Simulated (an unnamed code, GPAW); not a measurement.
**SiS2 (model structure): second-harmonic generation and kin**

How strongly does SiS2 (model structure) double the frequency of light? The structure is a model built here, which may or may not match a known phase. The cell is first relaxed with the unnamed code.

Program: GPAW 26.7.0. Level of theory: DFT, LDA, plane-wave PAW (GPAW data sets), scalar-relativistic, independent-particle second-harmonic generation. Results are calculated unless marked as measured.

### 1. Set-up

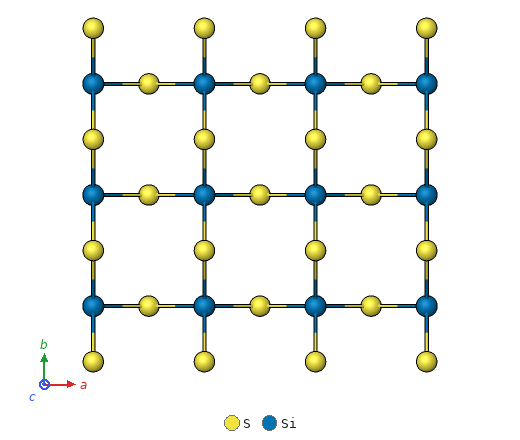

Start, viewed from above; sulfur yellow, silicon blue. 3×3×1 cells are drawn. Some periodic images of atoms are drawn too.

The cell holds 3 atoms: 2 S and 1 Si. Cell: a = 3.402 Å, b = 3.402 Å, c = 29.282 Å, α = 90.0°, β = 90.0°, γ = 90.0°. All Ge replaced by Si in a single layer of GeS2. Vacuum lies along c. The height across the vacuum is the one that the program set for its solve, not the one typed.

Structure file:

```cif
data_structure
_symmetry_space_group_name_H-M 'P 1'
_symmetry_Int_Tables_number 1
_cell_length_a 3.4018
_cell_length_b 3.4018
_cell_length_c 29.2820
_cell_angle_alpha 90.000
_cell_angle_beta 90.000
_cell_angle_gamma 90.000
_cell_volume 338.85
loop_
_atom_site_label
_atom_site_type_symbol
_atom_site_fract_x
_atom_site_fract_y
_atom_site_fract_z
_atom_site_occupancy
S1 S 0.00000 0.00000 0.36799 1
S2 S 0.50000 0.50000 0.27438 1
Si3 Si 0.00000 0.50000 0.32119 1
```

### 2. Relaxation

Spectra hang on bond lengths, so the cell is first brought to its minimum.

This step: DFT, LDA, plane-wave PAW, default files, scalar-relativistic, relaxation (unnamed code).

File input.yaml:

```yaml
crystal:
  lattice:
    - [3.40175097, 0.0, 0.0]
    - [0.0, 3.40175097, 0.0]
    - [0.0, 0.0, 18.80997154]
  atoms:
    - { symbol: S, position: [0.0, 0.0, 0.57286028] }
    - { symbol: S, position: [0.5, 0.5, 0.42713972] }
    - { symbol: Si, position: [0.0, 0.5, 0.5] }
  periodic: [true, true, false]
kpoints:
  mp_grid: { grid: [7, 7, 1] }
scf:
  occupations: { method: fermi_dirac, width: 0.05 }
hamiltonian:
  xc: lda
output:
  forces: true
  stress: true
relax:
  f_tol: 0.02
  max_steps: 50
  cell: {}
```

On the command line:

```
$ dft run input.yaml --threads 1 --pin off --max-ram 4096MiB --backend cpu --events-out ev --progress --plain --runs-dir out
```

Numbers of over 12 decimals in the logs are rounded to 6 here.

The log of the run:

```text
[...]
--- Relaxed structure (4 steps of the walk, 4 accepted, 1 SCFs on fresh bases) ---
  F+E_penalty+E_count = -2349.37615344 eV   max|allowed force component| = 1.527e-2 eV/Å   (the final SCF, on the basis selected at the relaxed cell)
  cell:  # Å, volume = 322.9574 Å³
    - [3.321026, 0, 0]
    - [0, 3.321026, 0.0]
    - [0, 0.0, 29.281999]
  atoms:
    - { symbol: S, position: [0, 0, 0.367166] }
    - { symbol: S, position: [0.5, 0.5, 0.275207] }
    - { symbol: Si, position: [0, 0.5, 0.321187] }
[key lines of the parts left out:]
SCF converged after 6 iterations
Free energy (F): -2349.376153 eV
Fermi energy:    -4.858008 eV
P = ½ c Tr σ = -0.0213 N/m
```

Elapsed: 13 s, on 1 thread of Arm Neoverse V2, shared host; peak memory 0.36 GiB.

With the open boundary the program solves in a cell lengthened to 29.3 Å along the normal; volumes below are of that cell.

Relaxation path:

```csv
step,energy less that of the first step (eV),largest force component (eV/Å),volume (Å³)
1,0.0000,0.6641,338.85
2,-0.0590,0.2421,329.14
3,-0.0691,0.0077,321.46
4,-0.0693,0.0152,322.96
5*,-0.0690,0.0153,322.96
```

Relaxation steps marked * repeat the geometry before them on a plane-wave basis chosen anew for their cell, so energy and pressure can jump there.

Forces are held to the 8 operations that the run works with; a distortion that breaks them can't arise in this run.

```csv
cell as run,before,after,change
a (Å),3.402,3.321,-2.4 %
b (Å),3.402,3.321,-2.4 %
```

The atoms that moved most (Å, along periodic axes as changes of fractional coordinates times the final cell, across vacuum about the mean position):

```csv
atom,dx,dy,dz,length
S1,0.000,0.000,-0.024,0.024
S2,0.000,0.000,0.024,0.024
```

Final coordinates:

```xyz
3
Lattice="3.3210 0.0000 0.0000 0.0000 3.3210 0.0000 0.0000 0.0000 29.2820" Properties=species:S:1:pos:R:3
S     0.0000    0.0000   10.7514
S     1.6605    1.6605    8.0586
Si    0.0000    1.6605    9.4050
```

The relaxation ends with a largest force component of 0.015 eV/Å.

### 3. Ground state

First the ground state: is it a metal or has it a gap?

This step: DFT, LDA, plane-wave PAW (GPAW data sets), scalar-relativistic, ground state (GPAW 26.7.0).

The cell differs from the one that the last finished run ended in (c 29.282 → 18.810 Å).

File gs.py:

```python
from ase import Atoms
from ase.dft.bandgap import bandgap
from gpaw import GPAW, PW, FermiDirac

atoms = Atoms(['S', 'S', 'Si'],
              cell=[[3.321025982000, 0.000000000000, 0.000000000000],
                    [0.000000000000, 3.321025982000, 0.000000000000],
                    [0.000000000000, 0.000000000000, 18.809971540000]],
              scaled_positions=[[1.000000000000, 0.000000000000, 0.571577754700],
                                [0.500000000000, 0.500000000000, 0.428422245300],
                                [1.000000000000, 0.500000000000, 0.500000000000]],
              pbc=[True, True, False])
atoms.calc = GPAW(mode=PW(450), xc='LDA', kpts={'size': (7, 7, 1), 'gamma': True},
                  occupations=FermiDirac(0.05), maxiter=150, txt='gs.txt')
print('energy (eV)', atoms.get_potential_energy())
print('Fermi level (eV)', atoms.calc.get_fermi_level())
print('valence electrons', atoms.calc.get_number_of_electrons())
print('gap (eV)', bandgap(atoms.calc, output=None)[0])
print('direct gap (eV)', bandgap(atoms.calc, direct=True, output=None)[0])
atoms.calc.write('gs.gpw')
```

On the command line:

```
$ OMP_NUM_THREADS=1 python gs.py
```

The log of the run:

```text
__  _  _
 | _ |_)|_||  |
 |__||  | ||/\| - 26.7.0

Versions:
  Python: 3.12.14
  ASE:    3.29.0
  Numpy:  2.5.5
  Scipy:  1.18.1
  Libxc:  7.0.0

Input parameters:
  mode=PW(ecut=450.000000),
  kpts=MonkhorstPack(size=(7, 7, 1), gamma=True),
  maxiter=150,
  occupations=Occupations(name='fermi-dirac', width=0.05, fixmagmom=False),
  xc=XC(name='LDA')

Diagonalizing LCAO Hamiltonian
Converting LCAO to pw mode
[...]
|         10 |         3.646 |     0.000 |
|         11 |         3.646 |     0.000 |

Gap: 1.556 eV
Transition (v -> c):
  (s=0, k=3, n=7, [0.00, 0.43, 0.00]) -> (s=0, k=0, n=8, [0.00, 0.00, 0.00])
Direct/indirect transitions are different
Direct gap: 2.107 eV
Transition at: (s=0, k=0, n=7, [0.00, 0.00, 0.00])
vacuum-level: 3.022  # V

--- standard output ---
energy (eV) -16.917081
Fermi level (eV) -1.836518
valence electrons 16.0
gap (eV) 1.555995
direct gap (eV) 2.107135
[key lines of the parts left out:]
Converged in 11 steps
Free energy:     -16.917081
dipole moment: (-17.824790, -10.631055, -0.000010)  # |e|*Ang
```

Numbers from this step:

```
energy                 : -16.92 eV
Fermi energy           : -1.837 eV
gap on the k-mesh      : 1.556 eV
direct gap on the mesh : 2.107 eV
electrons              : 16
```

There is a gap, 1.56 eV on this mesh (points off the mesh can give less).

### 4. Momentum matrix elements

Second-order sums need momentum matrix elements between all pairs of bands on a mesh that isn't folded by the point group.

This step: DFT, LDA, plane-wave PAW (GPAW data sets), scalar-relativistic, bands at fixed density, momentum matrix elements (GPAW 26.7.0).

File nlo.py:

```python
from ase.dft.bandgap import bandgap
from gpaw import GPAW, FermiDirac
from gpaw.nlopt.matrixel import make_nlodata

calc = GPAW('gs.gpw').fixed_density(kpts={'size': (16, 16, 1), 'gamma': True}, nbands=27, convergence={'bands': 21},
                                    occupations=FermiDirac(0.001), symmetry={'point_group': False, 'time_reversal': True}, txt='nlo.txt')
print('gap (eV)', bandgap(calc, output=None)[0])
print('direct gap (eV)', bandgap(calc, direct=True, output=None)[0])
print('top band over the Fermi level (eV)', min(calc.get_eigenvalues(kpt=k)[20] for k in range(len(calc.get_ibz_k_points()))) - calc.get_fermi_level())
calc.write('nlo.gpw', mode='all')
make_nlodata('nlo.gpw', ni=0, nf=21).write('mml.npz')
```

On the command line:

```
$ OMP_NUM_THREADS=1 python nlo.py
```

The log of the run:

```text
Diagonalizing LCAO Hamiltonian
Converting LCAO to pw mode
convergence criteria:
- Maximum integral of absolute [eigenst]ate change: 4e-08 eV^2 / valence electron
maximum number of iterations: 150

SCF iterations
|iter     |      energy | eigst |  dens |
|iter:   1||             | +2.27 |       |
|iter:   2||             | +1.30 |       |
|iter:   3||             | +0.18 |       |
[...]
|iter:  10||             | -6.40 |       |
|iter:  11||             | -6.98 |       |
|iter:  12||             | -7.55c|       |
SCF steps: 12
  __  _  _
 | _ |_)|_||  |
[...]
Versions:
  Python: 3.12.14
  ASE:    3.29.0
  Numpy:  2.5.5
  Scipy:  1.18.1
  Libxc:  7.0.0

Input parameters:
  mode=PW(ecut=450.000000),
  convergence={'bands': 21},
  gpts=array([18, 18, 96]),
  kpts=MonkhorstPack(size=(16, 16, 1), gamma=True),
  maxiter=150,
  nbands=27,
  occupations=Occupations(name='fermi-dirac', width=0.001, fixmagmom=False),
  parallel={},
  symmetry=Symmetry(point_group=False),
  xc=XC(name='LDA')

--- standard output ---
gap (eV) 1.521483
direct gap (eV) 2.107135
top band over the Fermi level (eV) 8.690121
Calculating momentum matrix elements for spin channel 0.
```

### 5. Second-harmonic generation

χ(2) couples two photons to one and vanishes in a crystal with a centre of inversion.

This step: DFT, LDA, plane-wave PAW (GPAW data sets), scalar-relativistic, independent-particle second-harmonic generation (GPAW 26.7.0).

File shg.py:

```python
import numpy as np
from gpaw.mpi import world
from gpaw.nlopt.basic import NLOData
from gpaw.nlopt.shg import get_shg

nlodata = NLOData.load('mml.npz', comm=world)
w = np.linspace(0.05, 6, 121)
for pol in ['xxz', 'zxx']:
    x = get_shg(nlodata, freqs=w, eta=0.1, pol=pol, eshift=0.5, gauge='lg', out_name=f'shg_{pol}.npy')
    np.savetxt(f'shg_{pol}.txt', np.c_[w, x[1].real * 1e12, x[1].imag * 1e12], fmt='%.5g', header='eV, Re and Im chi(2) in pm/V')
```

On the command line:

```
$ OMP_NUM_THREADS=1 python shg.py
```

The log of the run:

```text

--- standard output ---
Calculating SHG spectrum (in 1 cores).
Calculation in the lg gauge for element xxz.

Calculating SHG spectrum (in 1 cores).
Calculation in the lg gauge for element zxx.
```

Read-outs, printed or worked out from the files:

| Quantity | Value |
| --- | --- |
| largest chi(2) component at low energy | 14.32 nm pm/V |
| largest chi(2) at a resonance | 150.0 nm pm/V |

The |χ(2)(−2ω;ω,ω)| by pump photon energy; values in nm pm/V:

```csv
pump photon energy (eV),xxz,zxx
0.5,5.38,14.8
1.0,6.63,16.5
1.5,9.85,19.8
2.0,17.1,30.5
2.5,40.1,45.4
3.0,80.8,67.1
3.5,54.2,104
4.0,13.3,141
4.5,52.4,89.4
5.0,82.7,60.3
5.5,92.1,42.0
6.0,64.8,23.3
```

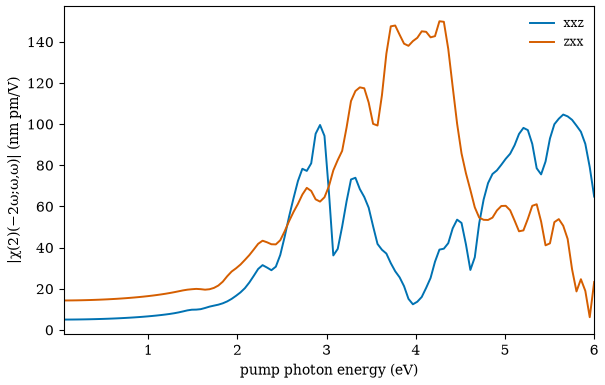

|χ(2)(−2ω;ω,ω)|, plotted against pump photon energy.

### 6. Shift current

The shift current is the intrinsic part of the bulk photovoltaic effect.

This step: DFT, LDA, plane-wave PAW (GPAW data sets), scalar-relativistic, independent-particle shift current (GPAW 26.7.0).

File shift.py:

```python
import numpy as np
from ase.units import Ha
from gpaw.mpi import world
from gpaw.nlopt.basic import NLOData
from gpaw.nlopt.shift import get_shift

nlodata = NLOData.load('mml.npz', comm=world)
w = np.linspace(0.0, 8, 121)
for pol in ['xxz', 'zxx']:
    x = get_shift(nlodata, freqs=w, eta=0.05, pol=pol, eshift=0.5 / Ha, Etol=0.01, out_name=f'shift_{pol}.npy')
    np.savetxt(f'shift_{pol}.txt', np.c_[w, x[1].real * 1e6], fmt='%.5g', header='eV, sigma in uA/V^2')
```

On the command line:

```
$ OMP_NUM_THREADS=1 python shift.py
```

The log of the run:

```text

--- standard output ---
Calculating shift current (in 1 cores).
Calculation for element xxz.

Calculating shift current (in 1 cores).
Calculation for element zxx.
```

Numbers from this step:

| Property | Result |
| --- | --- |
| largest shift conductivity in size | 43.74 nm uA/V² |

Table of shift-current conductivity by photon energy; values in nm uA/V²:

```csv
photon energy (eV),xxz,zxx
0.0,0,0
0.5,0.00259,0.00206
1.0,0.00539,0.00419
1.5,0.00867,0.00634
2.0,0.0130,0.00773
2.5,0.0241,-0.0159
3.0,0.139,-0.320
3.5,-0.0939,-0.0222
4.0,-0.0782,0.0819
4.5,0.914,0.391
5.0,-0.345,0.302
5.5,5.10,4.51
6.0,3.86,5.34
6.5,26.9,6.39
7.0,2.07,4.75
7.5,10.8,3.39
8.0,16.3,19.6
```

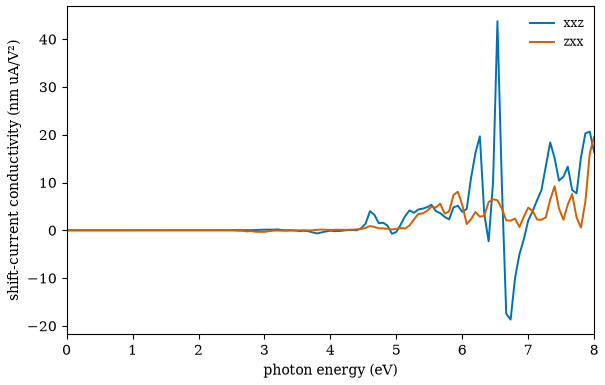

Shift-current conductivity against photon energy.

### 7. Summary of results

- largest chi(2) component at low energy (second-harmonic generation, zxx, scissors 0.5 eV): 14.3 nm pm/V
- largest shift conductivity in size (shift current, scissors 0.5 eV): 43.7 nm uA/V²

The largest component at low energy is 14.3 nm pm/V with a scissors shift of 0.5 eV; the highest resonance of the components run reaches 150 nm pm/V on the program's fine grid, a height that hangs on mesh and broadening. Heights and fine structure depend on the k-mesh and the broadening typed. These are independent-particle sums without local fields or excitons; the scissors shift is typed, and χ(2) falls as the gap grows. The scripts print values over the cell's volume; the tables give them times the cell height, 1.88 nm. Far below the gap xxz and zxx should agree (Kleinman symmetry); they don't here, so these values are doubtful.

[Machine, clock and banner lines and Python warnings are left out of the logs.]

[Logs are printed without paths, hosts, clocks, repeated set-up lines and the standing remarks that a program may print on its own settings, such as how far it seeks lower states.]

[Hosts, paths, dates, database ids (printed as entryN), source tags and the programs' standing remarks are cut or masked in the printed files.]
